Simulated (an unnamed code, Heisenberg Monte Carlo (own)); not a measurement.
## MnSb: checking a spin model with pencil and paper

Given the computed couplings of MnSb, work out by hand what they imply, and check the program's own numbers.

Main program and level: unnamed code; LDA; plane-wave spin-polarised DFT, collinear, default PAW files, exchange couplings from one run's states.

The database entry behind the starting cell differs from later determinations by our own check (a about 0.5 % long), so it need not match the best structure at ambient conditions.

In doubt: couplings from runs with rigid moments are approximate, which bears on exchange couplings and what follows from them.

## Step 1: The structure

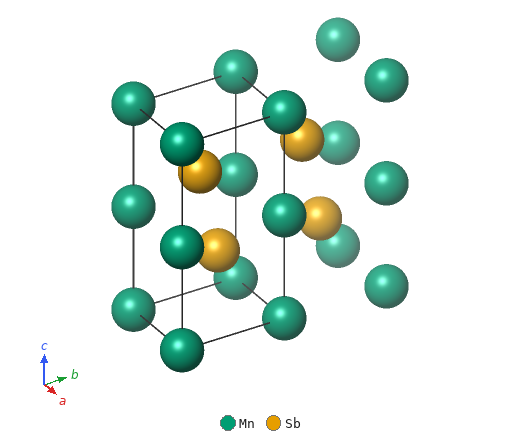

The starting structure, seen from a free direction (manganese teal, antimony orange). 1×2×1 cells are drawn. Some periodic images of atoms are drawn too.

## Step 2: Given

File input.yaml:

```yaml
crystal:
  lattice:
    - [4.15, 0.0, 0.0]
    - [-2.075, 3.5940054257, 0.0]
    - [0.0, 0.0, 5.78]
  atoms:
    - { symbol: Mn, position: [0.0, 0.0, 0.0], spin: 3.3 }
    - { symbol: Mn, position: [0.0, 0.0, 0.5], spin: 3.3 }
    - { symbol: Sb, position: [0.3333333333, 0.6666666667, 0.25] }
    - { symbol: Sb, position: [0.6666666667, 0.3333333333, 0.75] }
magnetization:
  spin_polarized: true
kpoints:
  mp_grid: { grid: [12, 12, 8] }
  band_path:
    path:
      - [0.0, 0.0, 0.0]
      - [0.5, 0.0, 0.0]
      - [0.3333333333, 0.3333333333, 0.0]
      - [0.0, 0.0, 0.0]
      - [0.0, 0.0, 0.5]
      - [0.5, 0.0, 0.5]
      - [0.3333333333, 0.3333333333, 0.5]
    npoints: 11
hamiltonian:
  xc: lda
scf:
  occupations: { method: fermi_dirac, width: 0.15 }
  lower_state_search: "off"
output:
  write_bands: true
  eigenstates:
    nscf_kmesh: { grid: [14, 14, 10] }
    top_band: c60
    exchange_couplings: { magnetic: [{ species: Mn }] }
checkpoint:
  read: ground.run
```

Command:

```bash
dft run input.yaml --threads 2 --pin off --max-ram 5120MiB --backend cpu --events-out ev --progress --plain --runs-dir out
```

Numbers of over 12 decimals in the logs are rounded to 6 here.

Output:

```text
[...]
k-point 0 ↑: bands = [... 26 lower, 9.3116, 9.3116, 10.0329, 10.0329, 11.3451, 12.1394, 12.1394, 13.9825, ... 7 higher]
  k-point 1 ↑: bands = [... 26 lower, 9.2515, 9.2515, 9.9463, 9.9463, 11.2580, 12.2810, 12.2810, 13.6999, ... 7 higher]
  k-point 2 ↑: bands = [... 26 lower, 9.1197, 9.1197, 9.7602, 9.7602, 11.0562, 12.6246, 12.6246, 12.7478, ... 7 higher]
  k-point 94 ↓: bands = [... 26 lower, 12.0652, 12.0652, 12.1653, 12.1653, 12.6966, 12.6966, 12.8583, 12.8583, ... 7 higher]
[key lines of the parts left out:]
SCF converged after 3 iterations
Magnetization: 6.4081 μB (33.2040 up, 26.7960 down)
Free energy (F): -20353.318905 eV
Fermi energy:    11.636339 eV
```

Wall time 2.2 min (2 threads of Arm Neoverse V2, shared host); peak memory 1.4 GiB.

No rotation is typed; constrained moments failed or did not fit here, and the run fell back to rigid ones.

This run about the ferromagnetic state, at rigid moments, gave the couplings below. The convention is E = −Σ J_ij e_i·e_j over ordered pairs of unit vectors, so every pair counts twice and J > 0 favours parallel moments. The Mn atoms that carry the moments see the same couplings, so one of them stands for all; s is +1 for neighbours whose moment is parallel in this state and −1 for opposed ones.

```
distance (Å)  neighbours z   s  J (meV)
        2.89             2  +1     13.4
        4.15             6  +1     4.54
        5.06            12  +1   -0.163
        5.78             2  +1    -3.32
        7.12            12  +1     0.09
        7.19             6  +1   -0.491
        7.75            12  +1     1.29
        8.30             6  +1   0.0815
        8.67             2  +1   -0.159
        8.79            12  +1   -0.227
        9.22             6  +1    0.568
        9.22             6  +1    0.732
```

Shells beyond 9.22 Å are left out: from this cut on the running sum stays, over the next shells, within 2.5 % of the sum out to 11.4 Å, so closeness to the program's value is partly built in; the exercise shows the formula.

## Step 3: Mean-field temperature

In mean field each spin sees h = 2 J₀ m along its own direction, with J₀ = Σ z s J (the 2 comes from counting each pair twice). For classical unit spins m = coth x − 1/x with x = h/k_BT, which is x/3 for small x, so order sets in at k_BT = 2 J₀/3.

| distance (Å) | z × s × J | term (meV) | running J₀ (meV) | 2 J₀/3k_B (K) |
| --- | --- | --- | --- | --- |
| 2.89 | 2 × (+1) × (13.4) | 26.8 | 26.8 | 207 |
| 4.15 | 6 × (+1) × (4.54) | 27.2 | 54.0 | 418 |
| 5.06 | 12 × (+1) × (-0.163) | -1.96 | 52.1 | 403 |
| 5.78 | 2 × (+1) × (-3.32) | -6.64 | 45.4 | 352 |
| 7.12 | 12 × (+1) × (0.09) | 1.08 | 46.5 | 360 |
| 7.19 | 6 × (+1) × (-0.491) | -2.95 | 43.6 | 337 |
| 7.75 | 12 × (+1) × (1.29) | 15.5 | 59.1 | 457 |
| 8.30 | 6 × (+1) × (0.0815) | 0.489 | 59.5 | 461 |
| 8.67 | 2 × (+1) × (-0.159) | -0.318 | 59.2 | 458 |
| 8.79 | 12 × (+1) × (-0.227) | -2.72 | 56.5 | 437 |
| 9.22 | 6 × (+1) × (0.568) | 3.41 | 59.9 | 464 |
| 9.22 | 6 × (+1) × (0.732) | 4.39 | 64.3 | 498 |

With k_B = 0.08617 meV/K: T = 2 × 64.31 / (3 × 0.08617) = 498 K. The program, summing all shells, gives 500 K.

## Step 4: Energies of other orders

The energy of a collinear order is −Σ z s J a spin, with the signs s of that order. Summed by program over every pair out to 11.4 Å, against the free energies of self-consistent runs at a smearing of 0.15 eV (meV a magnetic atom, above «ferro ++»; q in fractions of the reciprocal vectors of the smallest cell):

| typed order | from the couplings | self-consistent | largest moment (μB) |
| --- | --- | --- | --- |
| antiferro q=(0,0,1/2) +−+− | 45.4 | 30.8 | 3.18 |
| antiferro q=(0,1/2,0) +−+− | 59.6 | 64.5 | 3.09 |
| antiferro q=(0,1/2,1/2) +−+− | 65.7 | 88.8 | 3.13 |
| antiferro q=(0,1/2,0) +−−+ | 99.2 | 94.4 | 3.21 |

## Step 5: Summary of results

| Property | Result |
| --- | --- |
| J₀ from the table | 64.3 meV |
| mean-field temperature by hand | 498 K |
| mean-field temperature of the program | 500 K |

**Reading.** The table gives J₀ = 64.3 meV and a mean-field temperature of 498 K, 0.47 % from the program's value. Summed by distance, the neighbours at 4.15 Å support the order most, with 27.2 meV. The negative terms, 5 of 12, work against the order and lower J₀ by 14.6 meV together. The couplings miss the energies of the other orders by up to 47 %; leaving out the last 1 Å of pairs moves the sums by up to 1.85 meV. Fluctuations lower the estimate: 397 K by Tyablikov, 389 K by Monte Carlo (own code), smoothed heat-capacity peak and 433 K by its susceptibility peak, against 500 K in mean field.

**Limits.** Couplings at another state differ pair by pair by 45 % of their summed size (both at rigid moments), so a Heisenberg model is only rough here. In sibling runs with other settings (strain; 6 of 6 at rigid moments) the mean-field temperature, where this order stays the lowest by its couplings, runs from 345 to 556 K. This exercise is set only for crystals whose listed pairs give the program's mean-field value within 4 %, so that agreement is no test of the method. Temperatures are for classical spins of fixed length. Couplings at rigid moments can miss size and sign. The cell is a database entry; whether it is the phase that this substance takes at low temperature was not checked, so the results belong to this structure alone. The program's own search for lower states was off in the run that this rests on.

[Logs and program files are shortened in this print: banners, set-up blocks, solver, clock and traceback lines can be left out without a mark of their own.]

[Logs are printed without paths, hosts, clocks, repeated set-up lines and the standing remarks that a program may print on its own settings, such as how far it seeks lower states.]

[Hosts, paths, dates, database ids (printed as entryN), source tags and the programs' standing remarks are cut or masked in the printed files.]

[Where a cell is said to come from a database of computed structures, the database is the Materials Project.]
